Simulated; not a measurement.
**CH$_{8}$FNSi$_{2}$: geometry relaxation (part 1 of 2)**

- system: CH$_{8}$FNSi$_{2}$
- method: RKS PBE-D4/def2-SVP

The geometry: force-field start. Figures and captions count atoms from 1; the log counts them from 0 in places.

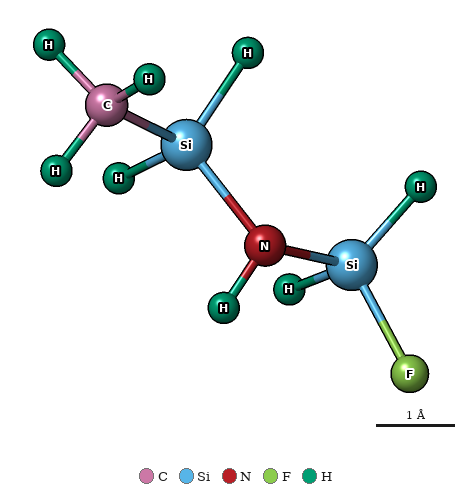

Figure 1. The input geometry (ball-and-stick view, seen at a tilt). Bond lengths as drawn: C–H 1.04 to 1.12 Å, C–Si 1.85 Å, F–Si 1.65 Å, H–N 0.99 Å, H–Si 1.36 to 1.49 Å and N–Si 1.70 to 1.73 Å.

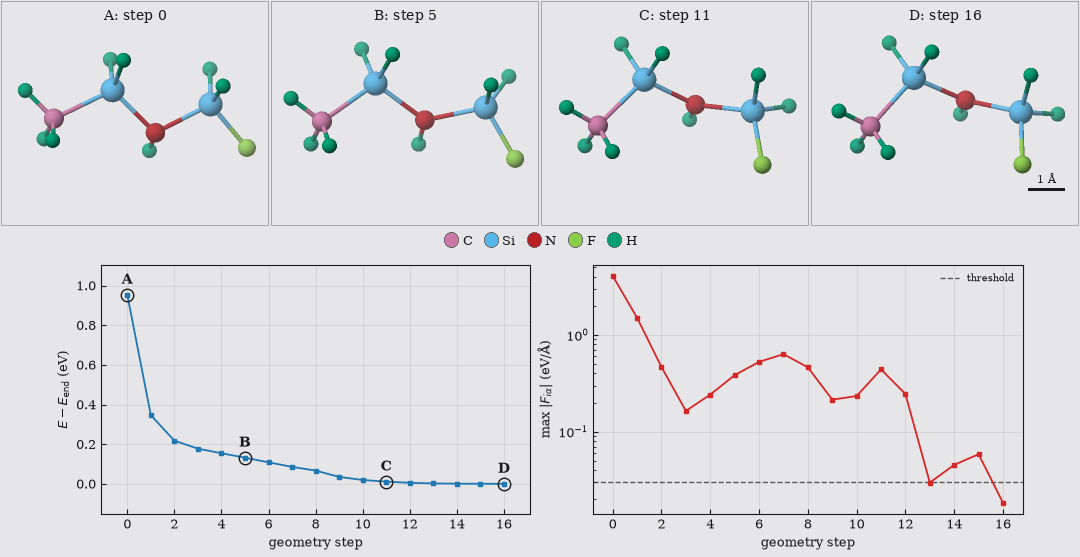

Figure 2. Frames of the relaxation (ball-and-stick view, seen at a tilt) above the curves, on which the letters mark them (the first geometry is step 0 here and step 1 in the log).

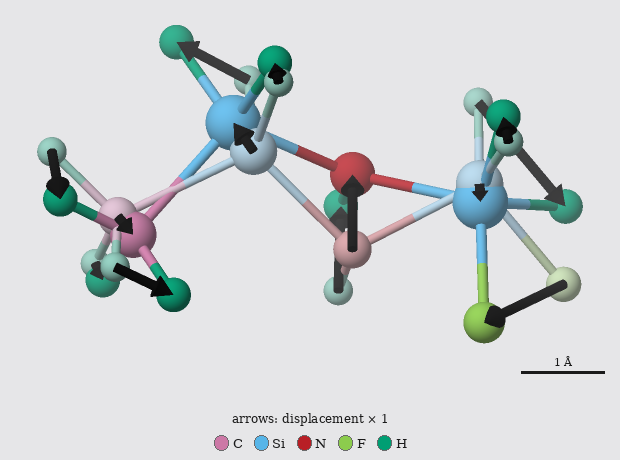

Figure 3. Start (faint) and end (solid) with the displacements as black arrows, at true length (ball-and-stick view, seen at a tilt). The two geometries are laid on each other by the best rigid fit. After 16 geometry steps the energy has fallen by 0.953 eV. Largest force component: 4.1 eV/Å at the start, 0.018 eV/Å at the end. The atom that moves furthest after the best rigid fit is H12 (1.65 Å). Largest moves by element: H 1.65 Å, F 1.62 Å, N 1.15 Å, Si 0.44 Å, C 0.29 Å. Among the contacts that change: Si4–H13 1.356 → 1.497 Å, C1–H7 1.044 → 1.109 Å, Si2–N3 1.703 → 1.767 Å, N3–H11 0.987 → 1.026 Å. Among the angles that change: Si2–N3–Si4 107.8° → 127.6°, N3–Si4–F5 102.1° → 112.5°, N3–Si2–H10 111.2° → 105.6°. (Atoms are counted from 1 in the order of the input.)

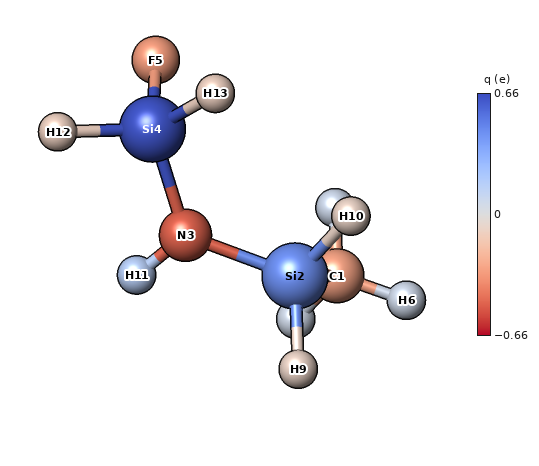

Figure 4. Mulliken charges, as the colour of each atom (ball-and-stick view, seen at a tilt; atoms are numbered from 1 in the order of the input). By element: C −0.29, Si +0.44 to +0.63, N −0.48, F −0.31 and H −0.10 to +0.16 e.

The input and output of the run follow.

**Input**
```yaml
crystal:
  periodic: [false, false, false]
  atoms:
    - {symbol: C, position_ang: [-0.433900, 0.207600, 2.196200]}
    - {symbol: Si, position_ang: [0.186400, 0.507400, 0.483700]}
    - {symbol: N, position_ang: [-0.296900, -0.756600, -0.550500]}
    - {symbol: Si, position_ang: [0.534200, -0.556700, -2.055700]}
    - {symbol: F, position_ang: [-0.193700, -1.693700, -3.007900]}
    - {symbol: H, position_ang: [-0.205600, 1.095100, 2.844400]}
    - {symbol: H, position_ang: [-0.070600, -0.668300, 2.632900]}
    - {symbol: H, position_ang: [-1.536300, 0.204700, 2.168200]}
    - {symbol: H, position_ang: [-0.363500, 1.777600, -0.035100]}
    - {symbol: H, position_ang: [1.669200, 0.602600, 0.560700]}
    - {symbol: H, position_ang: [-1.278600, -0.765400, -0.651800]}
    - {symbol: H, position_ang: [0.137200, 0.768500, -2.594900]}
    - {symbol: H, position_ang: [1.872600, -0.757400, -1.975400]}
basis:
  gaussian: {orbitals: def2-SVP}
hamiltonian: {xc: pbe, dispersion: d4}
relax: {f_tol: 0.03, max_steps: 200}
```

Launch command:
```bash
dft run in.yaml --threads 4 --pin off --events-out ev --progress --plain --max-ram 10444MiB
```

**Log**
```
Functional definition: PBE
  name "PBE"
  cite "Perdew, Burke & Ernzerhof, Phys. Rev. Lett. 77, 3865 (1996) doi:10.1103/PhysRevLett.77.3865"
  parent pbe
  parameter kappa = 0.804
  parameter beta = 0.06672455060314922
  exchange = pbe_x(kappa = kappa, mu = beta*pi^2/3)
  correlation = pbe_c(beta = beta)
1334 factors; their error is unknown
mean field evaluation 1: about -21093.9423 eV, gradient 8.2e1 eV
mean field evaluation 2: about -21056.9794 eV, gradient 1.4e2 eV
mean field evaluation 4: about -21107.9183 eV, gradient 1.2e1 eV
mean field evaluation 8: about -21108.2445 eV, gradient 2.9e-1 eV
mean field evaluation 16: about -21108.1538 eV, gradient 1.7e-4 eV
mean field -21108.15382155 eV, -775.7103453212 hartree, gradient 4.6e-5 eV, S^2 0.000000; 0 other end points of the search recorded, 0 dependent functions left out
the calculation of the forces begins
reference -21108.15386114 eV, -775.7103467765 hartree; 29, 29 occupied and 89, 89 virtual orbitals, 1334 factors
relax step   1: F+E_penalty+E_count = -21108.43961146 eV  Δ(F+E_penalty+E_count) = +0.000e0 eV  max|allowed force component| = 4.095e0 eV/Å  Δτ_max = 0.0000 Å  (27 SCF iters, accepted)
these checks for a lower state are left out or cut short: starts, cluster_reference, orbital_swaps, neighbouring_geometries, increment
1334 factors; their error is unknown
mean field -21108.76820985 eV, -775.7329236748 hartree, gradient 1.3e-5 eV, S^2 0.000000; 0 other end points of the search recorded, 0 dependent functions left out
[... from here on the field's lines of each further geometry are left out, up to the last ...]
relax step   2: F+E_penalty+E_count = -21109.04664150 eV  Δ(F+E_penalty+E_count) = -6.070e-1 eV  max|allowed force component| = 1.509e0 eV/Å  Δτ_max = 0.1946 Å  (28 SCF iters, accepted)
relax step   3: F+E_penalty+E_count = -21109.17550642 eV  Δ(F+E_penalty+E_count) = -1.289e-1 eV  max|allowed force component| = 4.665e-1 eV/Å  Δτ_max = 0.2000 Å  (27 SCF iters, accepted)
relax step   4: F+E_penalty+E_count = -21109.21561757 eV  Δ(F+E_penalty+E_count) = -4.011e-2 eV  max|allowed force component| = 1.637e-1 eV/Å  Δτ_max = 0.1940 Å  (27 SCF iters, accepted)
relax step   5: F+E_penalty+E_count = -21109.23874487 eV  Δ(F+E_penalty+E_count) = -2.313e-2 eV  max|allowed force component| = 2.415e-1 eV/Å  Δτ_max = 0.1394 Å  (27 SCF iters, accepted)
relax step   6: F+E_penalty+E_count = -21109.26141890 eV  Δ(F+E_penalty+E_count) = -2.267e-2 eV  max|allowed force component| = 3.841e-1 eV/Å  Δτ_max = 0.1662 Å  (27 SCF iters, accepted)
relax step   7: F+E_penalty+E_count = -21109.28434488 eV  Δ(F+E_penalty+E_count) = -2.293e-2 eV  max|allowed force component| = 5.269e-1 eV/Å  Δτ_max = 0.1595 Å  (27 SCF iters, accepted)
relax step   8: F+E_penalty+E_count = -21109.30755658 eV  Δ(F+E_penalty+E_count) = -2.321e-2 eV  max|allowed force component| = 6.335e-1 eV/Å  Δτ_max = 0.1950 Å  (27 SCF iters, accepted)
relax step   9: F+E_penalty+E_count = -21109.32628834 eV  Δ(F+E_penalty+E_count) = -1.873e-2 eV  max|allowed force component| = 4.629e-1 eV/Å  Δτ_max = 0.0682 Å  (29 SCF iters, accepted)
relax step  10: F+E_penalty+E_count = -21109.35817666 eV  Δ(F+E_penalty+E_count) = -3.189e-2 eV  max|allowed force component| = 2.143e-1 eV/Å  Δτ_max = 0.1973 Å  (28 SCF iters, accepted)
relax step  11: F+E_penalty+E_count = -21109.37351133 eV  Δ(F+E_penalty+E_count) = -1.533e-2 eV  max|allowed force component| = 2.332e-1 eV/Å  Δτ_max = 0.1918 Å  (27 SCF iters, accepted)
relax step  12: F+E_penalty+E_count = -21109.38186389 eV  Δ(F+E_penalty+E_count) = -8.353e-3 eV  max|allowed force component| = 4.406e-1 eV/Å  Δτ_max = 0.1966 Å  (28 SCF iters, accepted)
relax step  13: F+E_penalty+E_count = -21109.38778654 eV  Δ(F+E_penalty+E_count) = -5.923e-3 eV  max|allowed force component| = 2.451e-1 eV/Å  Δτ_max = 0.0703 Å  (30 SCF iters, accepted)
relax step  14: F+E_penalty+E_count = -21109.39088492 eV  Δ(F+E_penalty+E_count) = -3.098e-3 eV  max|allowed force component| = 2.969e-2 eV/Å  Δτ_max = 0.0581 Å  (29 SCF iters, accepted)
relax step  15: F+E_penalty+E_count = -21109.39227082 eV  Δ(F+E_penalty+E_count) = -1.386e-3 eV  max|allowed force component| = 4.523e-2 eV/Å  Δτ_max = 0.0791 Å  (30 SCF iters, accepted)
relax step  16: F+E_penalty+E_count = -21109.39278624 eV  Δ(F+E_penalty+E_count) = -5.154e-4 eV  max|allowed force component| = 5.832e-2 eV/Å  Δτ_max = 0.0768 Å  (30 SCF iters, accepted)
the calculation of the forces begins
reference -21109.11408650 eV, -775.7456344075 hartree; 29, 29 occupied and 89, 89 virtual orbitals, 1334 factors
relax step  17: F+E_penalty+E_count = -21109.39300846 eV  Δ(F+E_penalty+E_count) = -2.222e-4 eV  max|allowed force component| = 1.835e-2 eV/Å  Δτ_max = 0.0140 Å  (31 SCF iters, accepted)
1334 factors; their error is unknown
mean field -21109.11404508 eV, -775.7456328852 hartree, gradient 8.5e-6 eV, S^2 0.000000; 1 other end points of the search recorded, 0 dependent functions left out
the calculation of the forces begins
reference -21109.11408650 eV, -775.7456344075 hartree; 29, 29 occupied and 89, 89 virtual orbitals, 1334 factors
Total energy: -21109.39304988 eV, -775.7558861225 hartree
Atom 0 at    -0.446525    -0.102185     2.077875 Å, force     0.008026    -0.010539    -0.003184 eV/Å
Atom 1 at     0.168571     0.926787     0.623266 Å, force    -0.012585     0.003998     0.012770 eV/Å
Atom 2 at    -0.406982     0.326923    -0.936454 Å, force     0.018349    -0.011754    -0.014815 eV/Å
Atom 3 at     0.433862    -0.700386    -2.049115 Å, force    -0.012225    -0.001536     0.005345 eV/Å
Atom 4 at     0.331550    -2.291011    -1.638827 Å, force     0.001200     0.013486    -0.002749 eV/Å
Atom 5 at    -0.047457     0.288521     3.037134 Å, force    -0.000588    -0.000581    -0.008007 eV/Å
Atom 6 at    -0.124000    -1.157825     1.968348 Å, force    -0.003012     0.007313     0.004234 eV/Å
Atom 7 at    -1.554110    -0.086319     2.139416 Å, force     0.001112    -0.000023    -0.000568 eV/Å
Atom 8 at    -0.284443     2.354270     0.795932 Å, force     0.000845    -0.000016    -0.006059 eV/Å
Atom 9 at     1.670128     0.879971     0.545106 Å, force    -0.002513    -0.001864    -0.002418 eV/Å
Atom 10 at    -1.409190     0.445996    -1.121419 Å, force     0.003047     0.002427     0.004523 eV/Å
Atom 11 at    -0.199123    -0.571864    -3.402773 Å, force     0.003714     0.000693     0.009671 eV/Å
Atom 12 at     1.888220    -0.347479    -2.023690 Å, force    -0.005368    -0.001604     0.001256 eV/Å
Dipole moment:    -0.241577     0.228363     0.123690 e Å
```

**Trajectory as extended XYZ (Å, eV, eV/Å), 17 frames, from step=1 to step=17**
```
13
Properties=species:S:1:pos:R:3:forces:R:3 step=1 energy=-21108.43961
C    -0.4339    0.2076    2.1962   -1.0807   2.7475  -0.1836
Si    0.1864    0.5074    0.4837    0.1665   0.8049   1.5800
N    -0.2969   -0.7566   -0.5505    2.0812  -0.8067  -0.1961
Si    0.5342   -0.5567   -2.0557   -4.0951  -0.4526  -1.0473
F    -0.1937   -1.6937   -3.0079    0.4188   0.1827  -0.2125
H    -0.2056    1.0951    2.8444    0.1612  -0.3820  -0.1331
H    -0.0706   -0.6683    2.6329    0.8127  -2.0242   1.0173
H    -1.5363    0.2047    2.1682   -0.2852  -0.2930   0.0190
H    -0.3635    1.7776   -0.0351   -0.0913   0.7004  -0.0406
H     1.6692    0.6026    0.5607    0.3780  -0.0348  -0.3302
H    -1.2786   -0.7654   -0.6518   -1.9494  -0.2612  -0.3200
H     0.1372    0.7685   -2.5949    0.2154   0.3431  -0.4291
H     1.8726   -0.7574   -1.9754    3.2678  -0.5241   0.2761
13
Properties=species:S:1:pos:R:3:forces:R:3 step=2 energy=-21109.04664
C    -0.4734    0.2349    2.2652   -0.3521   0.7338   0.0698
Si    0.1649    0.5377    0.5393    0.3712   0.6087   0.5660
N    -0.2648   -0.7318   -0.5684    0.2371  -0.1206  -0.3715
Si    0.4970   -0.5781   -2.1342   -1.5088  -0.2438  -0.4866
F    -0.1784   -1.7431   -3.0876    0.1984   0.2262   0.0846
H    -0.1989    1.0892    2.9280    0.0491  -0.1775  -0.1077
H    -0.0939   -0.6906    2.6955    0.1854  -0.5344   0.2562
H    -1.5821    0.2095    2.2505   -0.0372  -0.1241   0.0309
H    -0.3429    1.8745    0.0668   -0.0696   0.1478   0.0238
H     1.6684    0.6280    0.5155    0.0263  -0.0423  -0.0278
H    -1.2798   -0.8282   -0.6426   -0.3076  -0.2082  -0.0820
H     0.1896    0.7480   -2.7812    0.0407  -0.0584  -0.0994
H     1.9149   -0.7846   -2.0320    1.1671  -0.2070   0.1439
13
Properties=species:S:1:pos:R:3:forces:R:3 step=3 energy=-21109.17551
C    -0.4780    0.2083    2.2913    0.0569   0.3083  -0.1871
Si    0.1678    0.6359    0.5667   -0.3175  -0.0311   0.1368
N    -0.3076   -0.5877   -0.6172    0.0411  -0.0537  -0.2371
Si    0.4832   -0.6175   -2.1742   -0.4665   0.1377  -0.0779
F    -0.1597   -1.8251   -3.0791    0.0054  -0.0148   0.0918
H    -0.1900    1.0335    2.9757   -0.0010  -0.0636   0.0821
H    -0.0553   -0.7368    2.6672    0.0786  -0.1700   0.0766
H    -1.5858    0.1374    2.3104    0.0430  -0.0115  -0.0661
H    -0.3780    1.9987    0.1841    0.0841  -0.0210   0.0779
H     1.6766    0.7068    0.5047   -0.1202  -0.0289   0.0260
H    -1.3171   -0.7838   -0.6944    0.1062   0.0785   0.1474
H     0.2401    0.6519   -2.9491    0.0633  -0.0643  -0.1069
H     1.9243   -0.8562   -1.9715    0.4266  -0.0655   0.0364
13
Properties=species:S:1:pos:R:3:forces:R:3 step=4 energy=-21109.21562
C    -0.4698    0.1980    2.3063    0.0115  -0.0299  -0.1622
Si    0.1285    0.6857    0.5804    0.0498  -0.1037   0.0985
N    -0.3329   -0.4996   -0.6565   -0.1411   0.0994  -0.1637
Si    0.4727   -0.6209   -2.2048    0.1259   0.0546  -0.0390
F    -0.1402   -1.9068   -3.0210   -0.0361   0.0415   0.1321
H    -0.1776    0.9829    3.0361   -0.0140  -0.0407  -0.0346
H    -0.0351   -0.7704    2.6324   -0.0339   0.0675  -0.0448
H    -1.5755    0.1118    2.3253   -0.0096  -0.0073   0.0478
H    -0.3585    2.0900    0.2753   -0.0303  -0.1114   0.0101
H     1.6331    0.7201    0.5354    0.0045   0.0221  -0.0338
H    -1.3338   -0.7482   -0.7103    0.1557   0.1130   0.0899
H     0.2700    0.5692   -3.1220   -0.0144  -0.1534   0.0999
H     1.9395   -0.8463   -1.9619   -0.0680   0.0484   0.0000
```

The run behind this (13 atoms in its input) needed 13 s on 4 threads of Intel Xeon Platinum 8581C. The host was shared, so the time is rough. The program was a development build.
